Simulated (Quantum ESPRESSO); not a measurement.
## TiS2 (P-3m1): tuning a phonon run for speed

Aim: what layouts of ranks and pools, and solver keys, do to the time of a phonon run on TiS2 (P-3m1).

Program: Quantum ESPRESSO 7.5. Level of theory: DFT LDA, scalar-relativistic, plane waves, GBRV ultrasoft pseudopotentials. Results are calculated unless marked as measured.

The database entry behind the starting cell is an old determination (1949), so it need not match the best structure at ambient conditions.

### Step 1. The starting structure

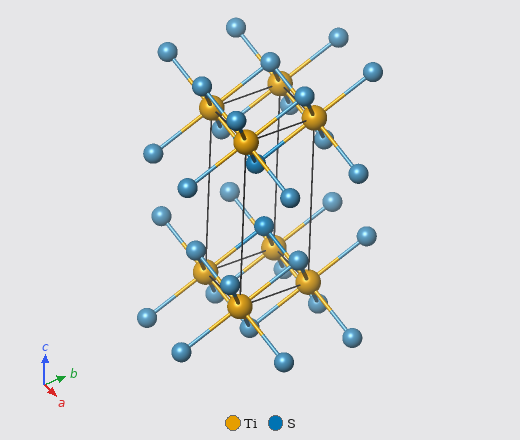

The starting structure, seen slightly off an axis (titanium orange, sulfur blue). Some periodic images of atoms are drawn too.

### Step 2. A probe with smearing

A cheap run with smearing and empty bands tells whether the crystal has a gap, which decides between fixed occupations and smearing later on.

probe.in reads:

```
&CONTROL
  calculation = 'scf'
  prefix      = 'x'
  outdir      = './tmp'
  pseudo_dir  = './pseudo'
  tprnfor     = .true.
  tstress     = .true.
  verbosity   = 'high'
/
&SYSTEM
  ibrav       = 4
  celldm(1)   = 6.44774554
  celldm(3)   = 1.66910903
  nat         = 3
  ntyp        = 2
  ecutwfc     = 40.0
  ecutrho     = 240.0
  occupations = 'smearing'
  smearing    = 'gaussian'
  degauss     = 0.01
/
&ELECTRONS
  conv_thr         = 1.0d-07
  mixing_beta      = 0.7
  electron_maxstep = 100
/
ATOMIC_SPECIES
 Ti     47.8670  Ti.upf
 S      32.0600  S.upf
ATOMIC_POSITIONS crystal
 Ti     0.000000000   0.000000000   0.000000000
 S      0.333333330   0.666666670   0.250000000
 S      0.666666670   0.333333330   0.750000000
K_POINTS automatic
 6 6 4 0 0 0
```

Command:

```
OMP_NUM_THREADS=1 mpirun -n 32 pw.x -nk 16 -in probe.in > probe.out
```

Output:

```text
[banners, grids, parts of the stress and lines that vanish by symmetry left out]
Program PWSCF v.7.5
     Parallelization info
     --------------------
[...]
kinetic-energy cutoff     =      40.0000  Ry
     charge density cutoff     =     240.0000  Ry
     scf convergence threshold =      1.0E-07
[...]
Exchange-correlation=  SLA  PZ   NOGX NOGC
                           (   1   1   0   0   0   0   0)
[...]
12 Sym. Ops., with inversion, found
[...]
(     0          1          0      )
                  (     0          0          1      )
[...]
(  0.0000000  1.0000000  0.0000000 )
                  (  0.0000000  0.0000000  1.0000000 )
[...]
(    -1         -1          0      )
                  (     0          0         -1      )
[...]
(    -1          0          0      )
                  (     0          0          1      )
[...]
( -0.8660254 -0.5000000  0.0000000 )
                  (  0.0000000  0.0000000  1.0000000 )
[...]
number of k points=    24  Gaussian smearing, width (Ry)=  0.0100
[...]
End of self-consistent calculation
[...]
the Fermi energy is     7.5599 ev
!    total energy              =    -167.71574962 Ry
[...]
convergence has been achieved in   9 iterations
[...]
atom    1 type  1   force =     0.00000000    0.00000000    0.00000000
     atom    2 type  2   force =     0.00000000    0.00000000   -0.01569077
     atom    3 type  2   force =     0.00000000    0.00000000    0.01569077
[...]
Total force =     0.022190     Total SCF correction =     0.000166
[...]
total   stress  (Ry/bohr**3)                   (kbar)     P=      -62.57
[...]
XML data file, charge density, pseudopotentials, collected wavefunctions

   JOB DONE.
```

It took 2.4 s on 32 MPI ranks of Arm Neoverse N1, host not shared.

This step gave:

| Item | Value |
| --- | --- |
| volume per atom | 19.14 Å³ |
| pressure | -6.257 GPa |
| gap on the k-mesh | 0 eV |

No gap opens on this mesh, so smearing is kept; the start stands at -6.3 GPa.

### Step 3. Relaxation

The relaxation runs at a cutoff a fifth above that of the response, since stress converges more slowly with the basis than frequencies do. Forces and stress are brought to rest with tight thresholds.

relax.in reads:

```
&CONTROL
  calculation   = 'vc-relax'
  prefix        = 'x'
  outdir        = './tmp'
  pseudo_dir    = './pseudo'
  tprnfor       = .true.
  tstress       = .true.
  forc_conv_thr = 2.0d-05
  etot_conv_thr = 1.0d-07
  nstep         = 40
/
&SYSTEM
  ibrav       = 4
  celldm(1)   = 6.44774554
  celldm(3)   = 1.66910903
  nat         = 3
  ntyp        = 2
  ecutwfc     = 48
  ecutrho     = 288.0
  occupations = 'smearing'
  smearing    = 'mv'
  degauss     = 0.02
/
&ELECTRONS
  conv_thr         = 1.0d-11
  mixing_beta      = 0.7
  electron_maxstep = 100
/
&IONS
/
&CELL
  press_conv_thr = 0.2
/
ATOMIC_SPECIES
 Ti     47.8670  Ti.upf
 S      32.0600  S.upf
ATOMIC_POSITIONS crystal
 Ti     0.000000000   0.000000000   0.000000000
 S      0.333333330   0.666666670   0.250000000
 S      0.666666670   0.333333330   0.750000000
K_POINTS automatic
 12 12 6 0 0 0
```

Command:

```
OMP_NUM_THREADS=1 mpirun -n 32 pw.x -nk 32 -in relax.in > relax.out
```

Output:

```text
[banners, grids, parts of the stress and lines that vanish by symmetry left out]
[banner, memory and clock lines left out]
Program PWSCF v.7.5

[...]
kinetic-energy cutoff     =      48.0000  Ry
     charge density cutoff     =     288.0000  Ry
     scf convergence threshold =      1.0E-11
[...]
energy convergence thresh.=      1.0E-07
     force convergence thresh. =      2.0E-05
     press convergence thresh. =      2.0E-01
     Exchange-correlation=  SLA  PZ   NOGX NOGC
                           (   1   1   0   0   0   0   0)
[...]
12 Sym. Ops., with inversion, found
[...]
number of k points=   100  Marzari-Vanderbilt smearing, width (Ry)=  0.0200
[...]
End of self-consistent calculation
[...]
the Fermi energy is     7.4957 ev
!    total energy              =    -167.71738268 Ry
[...]
convergence has been achieved in  16 iterations
[...]
atom    1 type  1   force =     0.00000000    0.00000000    0.00000000
     atom    2 type  2   force =     0.00000000    0.00000000   -0.01683942
     atom    3 type  2   force =     0.00000000    0.00000000    0.01683942
     Total force =     0.023815     Total SCF correction =     0.000004
[...]
total   stress  (Ry/bohr**3)                   (kbar)     P=      -62.62
[...]
number of bfgs steps    =   0
[...]
CELL_PARAMETERS (alat=  6.44774554)
[...]
ATOMIC_POSITIONS (crystal)
Ti               0.0000000000        0.0000000000        0.0000000000
S                0.3333333300        0.6666666700        0.2484352878
S                0.6666666700        0.3333333300        0.7515647122
[...]
New effective cutoffs (rho, wfc):  294.61   49.11
[...]
End of self-consistent calculation
[...]
the Fermi energy is     7.9337 ev
!    total energy              =    -167.72148224 Ry
[...]
convergence has been achieved in  10 iterations
[...]
atom    1 type  1   force =     0.00000000    0.00000000    0.00000000
     atom    2 type  2   force =     0.00000000    0.00000000    0.00067997
     atom    3 type  2   force =    -0.00000000    0.00000000   -0.00067997
     Total force =     0.000962     Total SCF correction =     0.000007
[...]
total   stress  (Ry/bohr**3)                   (kbar)     P=      -27.14
[...]
number of bfgs steps    =   1
[...]
CELL_PARAMETERS (alat=  6.44774554)
[...]
ATOMIC_POSITIONS (crystal)
Ti               0.0000000000        0.0000000000        0.0000000000
[...]
New effective cutoffs (rho, wfc):  300.26   50.05
[...]
End of self-consistent calculation
[...]
the Fermi energy is     8.2678 ev
!    total energy              =    -167.72245942 Ry
[...]
convergence has been achieved in  11 iterations
[...]
atom    1 type  1   force =     0.00000000    0.00000000    0.00000000
     atom    2 type  2   force =     0.00000000   -0.00000000    0.01121477
     atom    3 type  2   force =    -0.00000000   -0.00000000   -0.01121477
     Total force =     0.015860     Total SCF correction =     0.000000
[...]
total   stress  (Ry/bohr**3)                   (kbar)     P=       -1.35
[...]
number of bfgs steps    =   2
[...]
CELL_PARAMETERS (alat=  6.44774554)
[...]
ATOMIC_POSITIONS (crystal)
[...]
New effective cutoffs (rho, wfc):  301.90   50.33
[...]
Total force =     0.002496     Total SCF correction =     0.000001
[...]
total   stress  (Ry/bohr**3)                   (kbar)     P=       -1.40
[...]
number of bfgs steps    =   8
[...]
the Fermi energy is     8.9616 ev
!    total energy              =    -167.72388671 Ry
[...]
convergence has been achieved in  11 iterations
[...]
Total force =     0.003059     Total SCF correction =     0.000000
[...]
total   stress  (Ry/bohr**3)                   (kbar)     P=       -0.76
[...]
number of bfgs steps    =   9
[...]
the Fermi energy is     9.0111 ev
!    total energy              =    -167.72395309 Ry
[...]
convergence has been achieved in  10 iterations
[...]
Total force =     0.001815     Total SCF correction =     0.000009
[...]
total   stress  (Ry/bohr**3)                   (kbar)     P=       -0.24
[...]
number of bfgs steps    =  10
[...]
New effective cutoffs (rho, wfc):  315.43   52.56
[...]
the Fermi energy is     8.9827 ev
!    total energy              =    -167.72396264 Ry
[...]
convergence has been achieved in   8 iterations
[...]
atom    2 type  2   force =     0.00000000    0.00000000   -0.00042252
     atom    3 type  2   force =    -0.00000000   -0.00000000    0.00042252
     Total force =     0.000598     Total SCF correction =     0.000001
[...]
total   stress  (Ry/bohr**3)                   (kbar)     P=       -0.26
[...]
number of bfgs steps    =  11
[...]
CELL_PARAMETERS (alat=  6.44774554)
[...]
ATOMIC_POSITIONS (crystal)
[...]
New effective cutoffs (rho, wfc):  315.20   52.52
[...]
End of self-consistent calculation
[...]
the Fermi energy is     8.9727 ev
!    total energy              =    -167.72396267 Ry
[...]
convergence has been achieved in   8 iterations
[...]
atom    1 type  1   force =    -0.00000000    0.00000000    0.00000000
     atom    2 type  2   force =    -0.00000000    0.00000000   -0.00001613
     atom    3 type  2   force =     0.00000000   -0.00000000    0.00001613
     Total force =     0.000023     Total SCF correction =     0.000001
[...]
total   stress  (Ry/bohr**3)                   (kbar)     P=       -0.03
[...]
bfgs converged in  13 scf cycles and  12 bfgs steps
[...]
End of BFGS Geometry Optimization
     Final enthalpy           =    -167.7239626721 Ry
     File ./tmp/x.bfgs deleted, as requested
[...]
CELL_PARAMETERS (alat=  6.44774554)
[...]
ATOMIC_POSITIONS (crystal)
[...]
S                0.3333333300        0.6666666700        0.2613507277
S                0.6666666700        0.3333333300        0.7386492723
[...]
Final scf calculation at the relaxed structure.
[...]
kinetic-energy cutoff     =      48.0000  Ry
     charge density cutoff     =     288.0000  Ry
     scf convergence threshold =      2.1E-12
[...]
press convergence thresh. =      2.0E-01
     Exchange-correlation=  SLA  PZ   NOGX NOGC
                           (   1   1   0   0   0   0   0)
[...]
12 Sym. Ops., with inversion, found
[...]
number of k points=   100  Marzari-Vanderbilt smearing, width (Ry)=  0.0200
[...]
End of self-consistent calculation
[...]
the Fermi energy is     8.9727 ev
!    total energy              =    -167.72394523 Ry
[...]
convergence has been achieved in  16 iterations
[...]
atom    1 type  1   force =     0.00000000    0.00000000    0.00000000
     atom    2 type  2   force =    -0.00000000   -0.00000000   -0.00001915
     atom    3 type  2   force =     0.00000000   -0.00000000    0.00001915
     Total force =     0.000027     Total SCF correction =     0.000005
[...]
total   stress  (Ry/bohr**3)                   (kbar)     P=       -0.06
[...]
XML data file, charge density, pseudopotentials, collected wavefunctions
```

Run time: 79 s. Hardware: 32 MPI ranks; 42 min of CPU time.

Relaxation path:

| step | energy less that of the first step (eV) | largest force (eV/Å) | pressure (GPa) | volume (Å³) |
| --- | --- | --- | --- | --- |
| 1 | 0.0000 | 0.4330 | -6.26 | 57.42 |
| 2 | -0.0558 | 0.0175 | -2.71 | 55.60 |
| 3 | -0.0691 | 0.2883 | -0.14 | 54.26 |
| 4 | -0.0728 | 0.2668 | 0.08 | 53.96 |
| 5 | -0.0769 | 0.2037 | 0.07 | 53.66 |
| 6 | -0.0806 | 0.1094 | -0.02 | 53.25 |
| 7 | -0.0827 | 0.0183 | -0.11 | 52.79 |
| 8 | -0.0841 | 0.0187 | -0.15 | 52.51 |
| 9 | -0.0862 | 0.0454 | -0.14 | 52.17 |
| 10 | -0.0885 | 0.0556 | -0.08 | 51.78 |
| 11 | -0.0894 | 0.0330 | -0.02 | 51.64 |
| 12 | -0.0895 | 0.0109 | -0.03 | 51.74 |
| 13 | -0.0895 | 0.0004 | 0.00 | 51.78 |
| 14 | -0.0893 | 0.0005 | -0.01 | 51.78 |

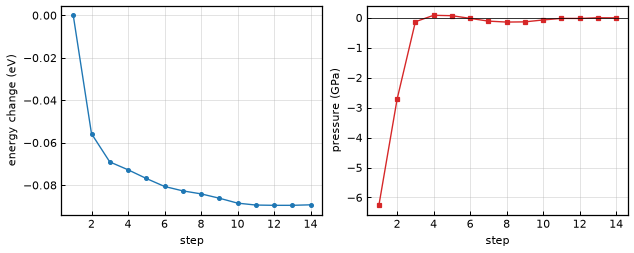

Energy and pressure along the relaxation.

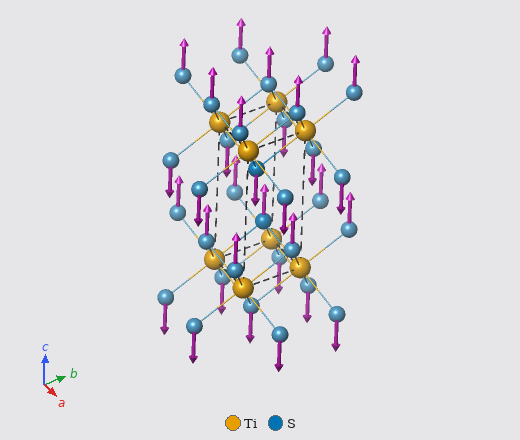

Displacements in the relaxation, exaggerated, measured against the changing cell; the longest in the cell stands for 0.06 Å. Some periodic images of atoms are drawn too.

| conventional cell, symmetrised | before | after | change |
| --- | --- | --- | --- |
| a (Å) | 3.412 | 3.314 | -2.9 % |
| b (Å) | 3.412 | 3.314 | -2.9 % |
| c (Å) | 5.695 | 5.443 | -4.4 % |
| volume (Å³/atom) | 19.14 | 17.26 | -9.8 % |

The atoms that moved most (Å, as changes of fractional coordinates times the final cell):

| atom | dx | dy | dz | length |
| --- | --- | --- | --- | --- |
| S3 | 0.000 | 0.000 | -0.062 | 0.062 |
| S2 | 0.000 | 0.000 | 0.062 | 0.062 |

Final coordinates:

```cif
data_structure
_symmetry_space_group_name_H-M 'P 1'
_symmetry_Int_Tables_number 1
_cell_length_a 3.3143
_cell_length_b 3.3143
_cell_length_c 5.4426
_cell_angle_alpha 90.000
_cell_angle_beta 90.000
_cell_angle_gamma 120.000
_cell_volume 51.78
loop_
_atom_site_label
_atom_site_type_symbol
_atom_site_fract_x
_atom_site_fract_y
_atom_site_fract_z
_atom_site_occupancy
Ti1 Ti 0.00000 0.00000 0.00000 1
S2 S 0.33333 0.66667 0.26135 1
S3 S 0.66667 0.33333 0.73865 1
```

The last row of the table of steps is pw.x's closing run on a basis chosen anew for the final cell, so its energy can jump.

Numbers from this step:

```
volume per atom : 17.26 Å³
pressure        : -0.005667 GPa
```

The volume changes by -9.8 % from the cell with which this run began.

### Step 4. Ground state

The response is built on this ground state, so it is converged far tighter than an energy would need. Smearing stays on, as the first look found no gap above 0.3 eV.

scf.in reads:

```
&CONTROL
  calculation = 'scf'
  prefix      = 'x'
  outdir      = './tmp'
  pseudo_dir  = './pseudo'
  tprnfor     = .true.
  tstress     = .true.
/
&SYSTEM
  ibrav       = 4
  celldm(1)   = 6.26317243
  celldm(3)   = 1.64215748
  nat         = 3
  ntyp        = 2
  ecutwfc     = 40.0
  ecutrho     = 240.0
  occupations = 'smearing'
  smearing    = 'mv'
  degauss     = 0.02
/
&ELECTRONS
  conv_thr         = 1.0d-12
  mixing_beta      = 0.7
  electron_maxstep = 100
/
ATOMIC_SPECIES
 Ti     47.8670  Ti.upf
 S      32.0600  S.upf
ATOMIC_POSITIONS crystal
 Ti     0.000000000   0.000000000   0.000000000
 S      0.333333333   0.666666667   0.261350728
 S      0.666666667   0.333333333   0.738649272
K_POINTS automatic
 12 12 6 0 0 0
```

Command:

```
OMP_NUM_THREADS=1 mpirun -n 32 pw.x -nk 32 -in scf.in > scf.out
```

Output:

```text
[banners, grids, parts of the stress and lines that vanish by symmetry left out]
[banner, memory and clock lines left out]
Program PWSCF v.7.5

[...]
kinetic-energy cutoff     =      40.0000  Ry
     charge density cutoff     =     240.0000  Ry
     scf convergence threshold =      1.0E-12
[...]
Exchange-correlation=  SLA  PZ   NOGX NOGC
                           (   1   1   0   0   0   0   0)
[...]
12 Sym. Ops., with inversion, found
[...]
number of k points=   100  Marzari-Vanderbilt smearing, width (Ry)=  0.0200
[...]
End of self-consistent calculation
[...]
the Fermi energy is     8.9728 ev
!    total energy              =    -167.72386963 Ry
[...]
convergence has been achieved in  15 iterations
[...]
atom    1 type  1   force =     0.00000000    0.00000000    0.00000000
     atom    2 type  2   force =     0.00000000    0.00000000   -0.00001094
     atom    3 type  2   force =     0.00000000   -0.00000000    0.00001094
     Total force =     0.000015     Total SCF correction =     0.000000
[...]
total   stress  (Ry/bohr**3)                   (kbar)     P=       -0.12
[...]
XML data file, charge density, pseudopotentials, collected wavefunctions
```

The job ended after 6.7 s (32 MPI ranks).

Numbers from this step:

| Item | Value |
| --- | --- |
| pressure | -0.01200 GPa |

The cell stands at -0.012 GPa, close enough for phonons.

### Step 5. Self-consistent run for the response, 32 ranks, 32 pools

Pools split the k-points with little communication; ranks inside a pool split plane waves and need many exchanges.

scf.in is that of step 4.

Output:

```text
[banners, grids, parts of the stress and lines that vanish by symmetry left out]
[banner, memory and clock lines left out]
Program PWSCF v.7.5

[...]
kinetic-energy cutoff     =      40.0000  Ry
     charge density cutoff     =     240.0000  Ry
     scf convergence threshold =      1.0E-12
[...]
Exchange-correlation=  SLA  PZ   NOGX NOGC
                           (   1   1   0   0   0   0   0)
[...]
12 Sym. Ops., with inversion, found
[...]
number of k points=   100  Marzari-Vanderbilt smearing, width (Ry)=  0.0200
[...]
End of self-consistent calculation
[...]
the Fermi energy is     8.9728 ev
!    total energy              =    -167.72386963 Ry
[...]
convergence has been achieved in  15 iterations
[...]
atom    1 type  1   force =     0.00000000    0.00000000    0.00000000
     atom    2 type  2   force =     0.00000000    0.00000000   -0.00001094
     atom    3 type  2   force =     0.00000000   -0.00000000    0.00001094
     Total force =     0.000015     Total SCF correction =     0.000000
[...]
total   stress  (Ry/bohr**3)                   (kbar)     P=       -0.12
[...]
XML data file, charge density, pseudopotentials, collected wavefunctions
```

Elapsed: 6.7 s, on 32 MPI ranks; 3.5 min of CPU time.

(Continued in part 2 of 6.)

[Host names and launcher messages were left out of these logs when they were recorded.]

[Logs are printed without paths, hosts, clocks, repeated set-up lines and the standing remarks that a program may print on its own settings, such as how far it seeks lower states.]

[Hosts, paths, dates, database ids (printed as entryN), source tags and the programs' standing remarks are cut or masked in the printed files.]
